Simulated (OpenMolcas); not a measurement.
**Pr³⁺: multiconfigurational calculation**

- system: Pr³⁺, among 12 point charges of −1.5 e at 2.85 Å, cuboctahedron (Oh), whose field is part of the energies.
- method: state-averaged CASSCF, active space 2 electrons in the shell 4f, basis ANO-RCC-VDZP, DKH2 scalar Hamiltonian, spin-orbit coupling by RASSI with atomic mean-field integrals (OpenMolcas)

### Input
```
&GATEWAY
Coord
1

Pr 0.0 0.0 0.0
Basis=ANO-RCC-VDZP
Group=XYZ
NoMove
AngMom=0.0 0.0 0.0
AMFI
XField
6 Angstrom 0
2.015254 2.015254 0.000000 -1.500000
2.015254 -2.015254 0.000000 -1.500000
0.000000 2.015254 2.015254 -1.500000
0.000000 2.015254 -2.015254 -1.500000
2.015254 0.000000 2.015254 -1.500000
2.015254 0.000000 -2.015254 -1.500000
&SEWARD
&RASSCF
FileOrb=start.orb
Symmetry=1
Spin=3
nActEl=2 0 0
Inactive=15 12
Ras2=0 7
CIRoot=21 21 1
SDav=21
CIMx=300
Iter=120 100
PrWF=0.3
OrbListing=Nothing
MaxOrb=0
>>> COPY $Project.JobIph JOB001
&RASSCF
FileOrb=start.orb
Symmetry=1
Spin=1
nActEl=2 0 0
Inactive=15 12
Ras2=0 7
CIRoot=28 28 1
SDav=28
CIMx=300
Iter=120 100
PrWF=0.3
OrbListing=Nothing
MaxOrb=0
CIOnly
>>> COPY $Project.JobIph JOB002
&RASSI
NrOfJobIphs=2 21 27
1 2 3 4 5 6 7 8 9 10 11 12 13 14 15 16 17 18 19 20 21
1 2 3 4 5 6 7 8 9 10 11 12 13 14 15 16 17 18 19 20 21 22 23 24 25 26 27
IphNames
JOB001
JOB002
EJob
SpinOrbit
DIPRint=1.0
SOCoupling=1000.0
Subsets=2
Property=9
'ANGMOM' 1 'ANGMOM' 2 'ANGMOM' 3 'MLTPL  1' 1 'MLTPL  1' 2 'MLTPL  1' 3
'AMFI' 1 'AMFI' 2 'AMFI' 3
SOProperty=3
'ANGMOM' 1 'ANGMOM' 2 'ANGMOM' 3
```

The file start.orb holds starting orbitals from an earlier step. A driver script formed the levels outside the program, from RASSI's spin-orbit matrix and the active-space energies, averaged over the components of each term or state.

Hardware: 1 CPU thread, shared host.

Run as:
```bash
OMP_NUM_THREADS=1 MOLCAS_MEM=2252 MOLCAS_PROJECT=a pymolcas a.inp > a.log  # once for each step of the input, in one work folder
```

### Output (extracts)
```
--- SEWARD ---
Basis set label: PR.ANO-RCC...7S6P4D2F1G.

      Electronic valence basis set:
      ------------------
      Associated Effective Charge  59.000000 au
      Associated Actual Charge     59.000000 au
      Nuclear Model: Point charge

      Shell  nPrim  nBasis  Cartesian Spherical Contaminant
         s      25       7        X
         p      22       6        X
         d      15       4                 X
         f      11       2                 X
         g       4       1                 X
                  Relativistic Douglas-Kroll-Hess integrals:
                    - DKH order of Hamiltonian: 2
                    - DKH order of Properties : 0
                  Atomic mean-field integrals
--- RASSCF ---
Wave function specifications:
      -----------------------------

      Number of closed shell electrons          54
      Number of electrons in active shells       2
      Max number of holes in RAS1 space          0
      Max nr of electrons in RAS3 space          0
      Number of inactive orbitals               27
      Number of active orbitals                  7
      Number of secondary orbitals              34
      Spin quantum number                      1.0
      State symmetry                             1
Orbital specifications:
      -----------------------

      Symmetry species                           1   2
                                                ag  au
      Frozen orbitals                            0   0
      Inactive orbitals                         15  12
      Active orbitals                            0   7
      RAS1 orbitals                              0   0
      RAS2 orbitals                              0   7
      RAS3 orbitals                              0   0
      Secondary orbitals                        21  13
      Deleted orbitals                           0   0
      Number of basis functions                 36  32
      Number of CSFs                            21
      Number of root(s) required                21
      Iter CI   SX   CI       RASSCF       Energy    max ROT     max BLB   max BLB  Level Ln srch  Step   QN
          iter iter root      energy       change     param      element    value   shift minimum  type update
 Nr of preliminary CI iterations:   1
      Total energies have been shifted. Add                -9000.00 au
        1   1    7    0  -238.42865984    0.00E+00  -7.62E-02   10  23 2 -1.77E-01*  0.35   0.00    SX    NO
        2   1    7    0  -238.48032447   -5.17E-02* -2.77E-02   14  27 1  5.38E-02*  0.55   0.00    SX    NO
        3   1    7    0  -238.48454649   -4.22E-03* -4.01E-03   11  21 2  1.37E-02*  0.50   0.00    SX    NO
        4   1    6    0  -238.48488053   -3.34E-04* -2.05E-03   11  21 2  3.37E-03*  0.52   0.00    SX    NO
        5   1    6    0  -238.48491538   -3.48E-05* -6.71E-04   11  21 2  1.85E-03*  0.52   1.09    QN   YES
        6   1    5    0  -238.48492034   -4.96E-06*  1.41E-04   11  21 2  3.22E-04*  0.52   1.21    QN   YES
        7   1    4    0  -238.48492053   -1.94E-07* -1.34E-05   12  25 2  4.01E-05   0.52   1.05    QN   YES
        8   1    4    0  -238.48492054   -4.62E-09   1.08E-05   12  16 2 -1.92E-05   0.52   1.57    QN   YES
      Convergence after  8 iterations
        9   1    4    0  -238.48492054   -1.01E-09   1.08E-05   12  16 2 -4.35E-06   0.52   1.57    QN   YES
      Natural orbitals and occupation numbers for root  1
      sym 2:   0.665169   0.073522   0.665169   0.261309  -0.000000   0.073522   0.261309
      Natural orbitals and occupation numbers for root  2
      sym 2:   0.657782   0.066506  -0.000000   0.657782   0.275713   0.275713   0.066506
      Natural orbitals and occupation numbers for root  3
      sym 2:  -0.000000   0.064751   0.656895   0.656895   0.064751   0.278355   0.278355
::    RASSCF root number  1 Total energy:  -9238.51245216
::    RASSCF root number  2 Total energy:  -9238.51245216
::    RASSCF root number  3 Total energy:  -9238.51245216
::    RASSCF root number  4 Total energy:  -9238.51228473
::    RASSCF root number  5 Total energy:  -9238.51228473
::    RASSCF root number  6 Total energy:  -9238.51222070
::    RASSCF root number  7 Total energy:  -9238.51222070
::    RASSCF root number  8 Total energy:  -9238.51222070
::    RASSCF root number  9 Total energy:  -9238.51172473
::    RASSCF root number 10 Total energy:  -9238.51172473
::    RASSCF root number 11 Total energy:  -9238.51172473
::    RASSCF root number 12 Total energy:  -9238.48513731
::    RASSCF root number 13 Total energy:  -9238.48503681
::    RASSCF root number 14 Total energy:  -9238.48503681
::    RASSCF root number 15 Total energy:  -9238.48503681
::    RASSCF root number 16 Total energy:  -9238.48472227
::    RASSCF root number 17 Total energy:  -9238.48472227
::    RASSCF root number 18 Total energy:  -9238.48472227
::    RASSCF root number 19 Total energy:  -9238.38505149
::    RASSCF root number 20 Total energy:  -9238.38505149
::    RASSCF root number 21 Total energy:  -9238.38505149
--- RASSCF ---
Wave function specifications:
      -----------------------------

      Number of closed shell electrons          54
      Number of electrons in active shells       2
      Max number of holes in RAS1 space          0
      Max nr of electrons in RAS3 space          0
      Number of inactive orbitals               27
      Number of active orbitals                  7
      Number of secondary orbitals              34
      Spin quantum number                      0.0
      State symmetry                             1
Orbital specifications:
      -----------------------

      Symmetry species                           1   2
                                                ag  au
      Frozen orbitals                            0   0
      Inactive orbitals                         15  12
      Active orbitals                            0   7
      RAS1 orbitals                              0   0
      RAS2 orbitals                              0   7
      RAS3 orbitals                              0   0
      Secondary orbitals                        21  13
      Deleted orbitals                           0   0
      Number of basis functions                 36  32
      Number of CSFs                            28
      Number of root(s) required                28
      Iter CI   SX   CI       RASSCF       Energy    max ROT     max BLB   max BLB  Level Ln srch  Step   QN
          iter iter root      energy       change     param      element    value   shift minimum  type update
 Nr of preliminary CI iterations:   1
        1   1    0    0 -9238.42088090    0.00E+00   0.00E+00   18  31 2 -4.51E-03*  0.00   0.00    SX    NO
      Natural orbitals and occupation numbers for root  1
      sym 2:   0.757420   0.015146   0.000733   0.828132   0.234859   0.031366   0.132344
      Natural orbitals and occupation numbers for root  2
      sym 2:   0.108426   0.003870   0.653697   0.019984   0.848059   0.006233   0.359731
      Natural orbitals and occupation numbers for root  3
      sym 2:   0.011476   0.009572   0.768470   0.791221   0.000109   0.194651   0.224501
::    RASSCF root number  1 Total energy:  -9238.48153149
::    RASSCF root number  2 Total energy:  -9238.48153149
::    RASSCF root number  3 Total energy:  -9238.48153149
::    RASSCF root number  4 Total energy:  -9238.48118990
::    RASSCF root number  5 Total energy:  -9238.48096522
::    RASSCF root number  6 Total energy:  -9238.48096522
::    RASSCF root number  7 Total energy:  -9238.48096522
::    RASSCF root number  8 Total energy:  -9238.48080862
::    RASSCF root number  9 Total energy:  -9238.48080862
::    RASSCF root number 10 Total energy:  -9238.41653875
::    RASSCF root number 11 Total energy:  -9238.41653875
::    RASSCF root number 12 Total energy:  -9238.41589277
::    RASSCF root number 13 Total energy:  -9238.41589277
::    RASSCF root number 14 Total energy:  -9238.41589277
::    RASSCF root number 15 Total energy:  -9238.39620446
::    RASSCF root number 16 Total energy:  -9238.39620446
::    RASSCF root number 17 Total energy:  -9238.39615054
::    RASSCF root number 18 Total energy:  -9238.39615054
::    RASSCF root number 19 Total energy:  -9238.39615054
::    RASSCF root number 20 Total energy:  -9238.39590289
::    RASSCF root number 21 Total energy:  -9238.39553709
::    RASSCF root number 22 Total energy:  -9238.39553709
::    RASSCF root number 23 Total energy:  -9238.39553709
::    RASSCF root number 24 Total energy:  -9238.39539911
::    RASSCF root number 25 Total energy:  -9238.39539911
::    RASSCF root number 26 Total energy:  -9238.39539911
::    RASSCF root number 27 Total energy:  -9238.39528264
::    RASSCF root number 28 Total energy:  -9238.22875738
--- RASSI ---
SPIN-FREE ENERGIES:
  (Shifted by EMIN (a.u.) =      -9238.5124521621)

 SF State       Relative EMIN(au)   Rel lowest level(eV)    D:o, cm**(-1)      L_eff

     1             0.0000000000        0.0000000000              0.0000         5.0
     2             0.0000000000        0.0000000000              0.0000         5.0
     3             0.0000000000        0.0000000000              0.0000         5.0
     4             0.0001674317        0.0045560499             36.7470         5.0
     5             0.0001674317        0.0045560499             36.7470         5.0
     6             0.0002314574        0.0062982779             50.7990         5.0
     7             0.0002314574        0.0062982779             50.7990         5.0
     8             0.0002314574        0.0062982779             50.7990         5.0
     9             0.0007274314        0.0197944164            159.6527         5.0
    10             0.0007274314        0.0197944164            159.6527         5.0
    11             0.0007274314        0.0197944164            159.6527         5.0
    12             0.0273148502        0.7432749395           5994.9167         3.0
    13             0.0274153570        0.7460098675           6016.9754         3.0
    14             0.0274153570        0.7460098675           6016.9754         3.0
    15             0.0274153570        0.7460098675           6016.9754         3.0
    16             0.0277298925        0.7545688142           6086.0079         3.0
    17             0.0277298925        0.7545688142           6086.0079         3.0
    18             0.0277298925        0.7545688142           6086.0079         3.0
    22             0.0309206719        0.8413943466           6786.3031         4.0
    23             0.0309206719        0.8413943466           6786.3031         4.0
    24             0.0309206719        0.8413943466           6786.3031         4.0
    25             0.0312622643        0.8506895475           6861.2739         4.0
    26             0.0314869422        0.8568033461           6910.5850         4.0
    27             0.0314869422        0.8568033461           6910.5850         4.0
    28             0.0314869422        0.8568033461           6910.5850         4.0
    29             0.0316435469        0.8610647777           6944.9558         4.0
    30             0.0316435469        0.8610647777           6944.9558         4.0
    31             0.0959134086        2.6099368081          21050.5600         2.0
    32             0.0959134086        2.6099368081          21050.5600         2.0
    33             0.0965593908        2.6275148784          21192.3367         2.0
    34             0.0965593908        2.6275148784          21192.3367         2.0
    35             0.0965593908        2.6275148784          21192.3367         2.0
    36             0.1162476990        3.1632610390          25513.4209         6.0
    37             0.1162476990        3.1632610390          25513.4209         6.0
    38             0.1163016227        3.1647283768          25525.2558         6.0
    39             0.1163016227        3.1647283768          25525.2558         6.0
    40             0.1163016227        3.1647283768          25525.2558         6.0
    41             0.1165492675        3.1714671359          25579.6075         6.0
    42             0.1169150725        3.1814211956          25659.8924         6.0
    43             0.1169150725        3.1814211956          25659.8924         6.0
Eigenvalues of complex Hamiltonian:
   -----------------------------------
  (Shifted by EMIN (a.u.) =      -9238.5124521621)

 SO State       Relative EMIN(au)   Rel lowest level(eV)    D:o, cm**(-1)     J-value

     1            -0.0121549066        0.0000000001              0.0000         3.5
     2            -0.0121549066        0.0000000000              0.0000         3.0
     3            -0.0121549066        0.0000000000              0.0000         3.0
     4            -0.0120219227        0.0036186763             29.1866         3.5
     5            -0.0120219228        0.0036186760             29.1866         2.8
     6            -0.0118207315        0.0090933686             73.3430         3.8
     7            -0.0118207315        0.0090933678             73.3430         1.6
     8            -0.0118207315        0.0090933686             73.3430         3.8
     9            -0.0115329194        0.0169251357            136.5104         3.2
    10            -0.0017474423        0.2832015328           2284.1744         3.7
    11            -0.0017474423        0.2832015329           2284.1744         4.1
    12            -0.0017474423        0.2832015329           2284.1744         4.2
    13            -0.0016844384        0.2849159543           2298.0021         4.6
    14            -0.0016844385        0.2849159538           2298.0021         3.3
    15            -0.0015400847        0.2888440211           2329.6841         3.7
    16            -0.0015400846        0.2888440217           2329.6841         4.6
    17            -0.0015400847        0.2888440211           2329.6841         3.7
    18            -0.0013295898        0.2945718786           2375.8824         3.6
    19            -0.0013295898        0.2945718786           2375.8824         3.6
    20            -0.0013295897        0.2945718795           2375.8824         4.7
    21             0.0090885004        0.5780625551           4662.3889         4.8
    22             0.0091673255        0.5802074935           4679.6890         4.7
    23             0.0091673255        0.5802074934           4679.6890         4.9
    24             0.0091673255        0.5802074934           4679.6890         4.9
    25             0.0092434229        0.5822782109           4696.3905         4.7
    26             0.0092434229        0.5822782109           4696.3905         5.0
    27             0.0092434229        0.5822782108           4696.3905         4.8
    28             0.0093205287        0.5843763657           4713.3133         4.8
    29             0.0096636172        0.5937122789           4788.6125         5.5
    30             0.0096636172        0.5937122789           4788.6125         5.5
    31             0.0096636172        0.5937122782           4788.6125         3.1
    32             0.0096897118        0.5944223504           4794.3396         5.8
    33             0.0096897118        0.5944223497           4794.3396         3.5
    34             0.0189762042        0.8471206812           6832.4891         1.0
    35             0.0189762042        0.8471206808           6832.4891         1.8
    36             0.0189762042        0.8471206807           6832.4891         1.8
    37             0.0191014517        0.8505288399           6859.9777         1.0
    38             0.0191014517        0.8505288395           6859.9777         2.0
    39             0.0254265602        1.0226438089           8248.1786         2.9
    40             0.0254265602        1.0226438090           8248.1786         3.4
    41             0.0254265602        1.0226438089           8248.1786         2.9
Weights of the five most important spin-orbit-free states for each spin-orbit state.

 SO State  Total energy (au)           Spin-free states, spin, and weights
 -------------------------------------------------------------------------------------------------------
    1        -0.012155       5 1.0  0.3373    3 1.0  0.2875    2 1.0  0.2368    1 1.0  0.0595    4 1.0  0.0292
    2        -0.012155       4 1.0  0.2557    1 1.0  0.2541    3 1.0  0.1727    2 1.0  0.1570    5 1.0  0.1108
    3        -0.012155       1 1.0  0.2701    4 1.0  0.2648    2 1.0  0.1901    3 1.0  0.1236    5 1.0  0.1017
    4        -0.012022       8 1.0  0.3650    3 1.0  0.1700    2 1.0  0.1674    7 1.0  0.0940    6 1.0  0.0924
    5        -0.012022       6 1.0  0.2752    7 1.0  0.2736    1 1.0  0.2228    2 1.0  0.0618    3 1.0  0.0592
    6        -0.011821       8 1.0  0.2203   11 1.0  0.1834   10 1.0  0.1816    7 1.0  0.1685    5 1.0  0.1244
    7        -0.011821       6 1.0  0.2200    7 1.0  0.2188    9 1.0  0.1833   10 1.0  0.1809    4 1.0  0.1665
    8        -0.011821       8 1.0  0.2185    9 1.0  0.1816   11 1.0  0.1809    6 1.0  0.1688    5 1.0  0.1255
    9        -0.011533      11 1.0  0.3244    9 1.0  0.3244   10 1.0  0.3244   25 0.0  0.0259   16 1.0  0.0002
   10        -0.001747       4 1.0  0.3886    3 1.0  0.2093    2 1.0  0.1553    6 1.0  0.0672    1 1.0  0.0602
   11        -0.001747       5 1.0  0.2851    3 1.0  0.1853    1 1.0  0.1544    4 1.0  0.1495    2 1.0  0.0852
   12        -0.001747       5 1.0  0.3208    1 1.0  0.2103    2 1.0  0.1843    4 1.0  0.1138    8 1.0  0.0672
```

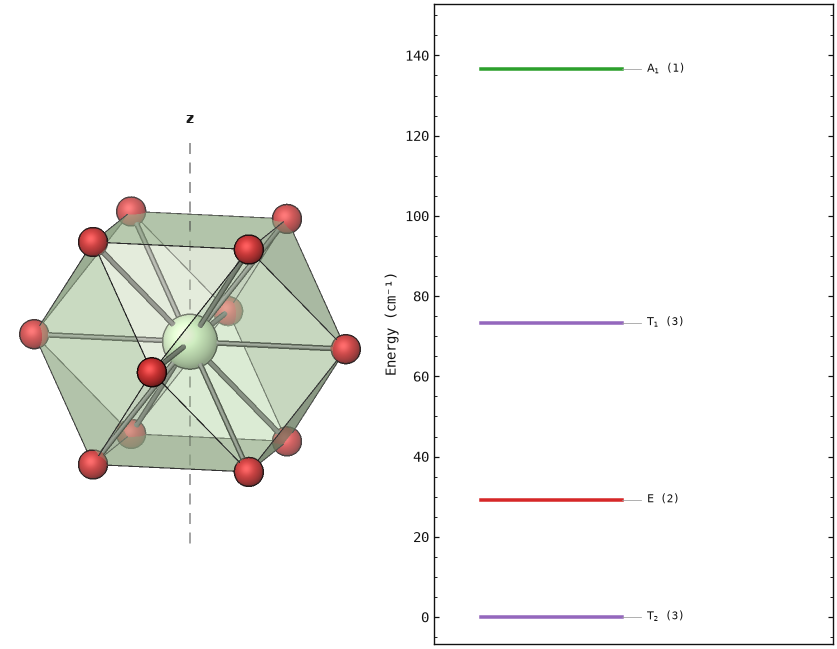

Figure 1. Pr³⁺ (4f²) among 12 point charges of −1.5 e at 2.85 Å, arranged as: cuboctahedron (Oh), with its levels. Labels give the representation in O, Td, D4 or D3 as the site allows (double group for half-integer spin) where it could be assigned and, in brackets, the degeneracy; spin-free states, where drawn, share the zero of the spin-orbit levels. The ground level is T₂, 3-fold degenerate, 97 % from states of spin multiplicity 3 (of the 28 states of multiplicity 1, 27 enter the spin-orbit step), effective J = 4.00, with |mJ| = 3 the largest share (58 %). The next level lies at 29 cm⁻¹ (E). The lowest J multiplet spreads over 137 cm⁻¹.

### Results in brief

- outcome: converged
- energy of the lowest spin-free term: −9238.51245 hartree
- energy of the lowest spin-orbit level: −9238.52461 hartree
- largest spread among components of a term: 0.0 cm⁻¹
- wall time: 6.2 s

### Remarks

Without dynamic correlation the splittings between terms come out too large, often by 20 to 50 %. Caveats: point charges have no covalency.
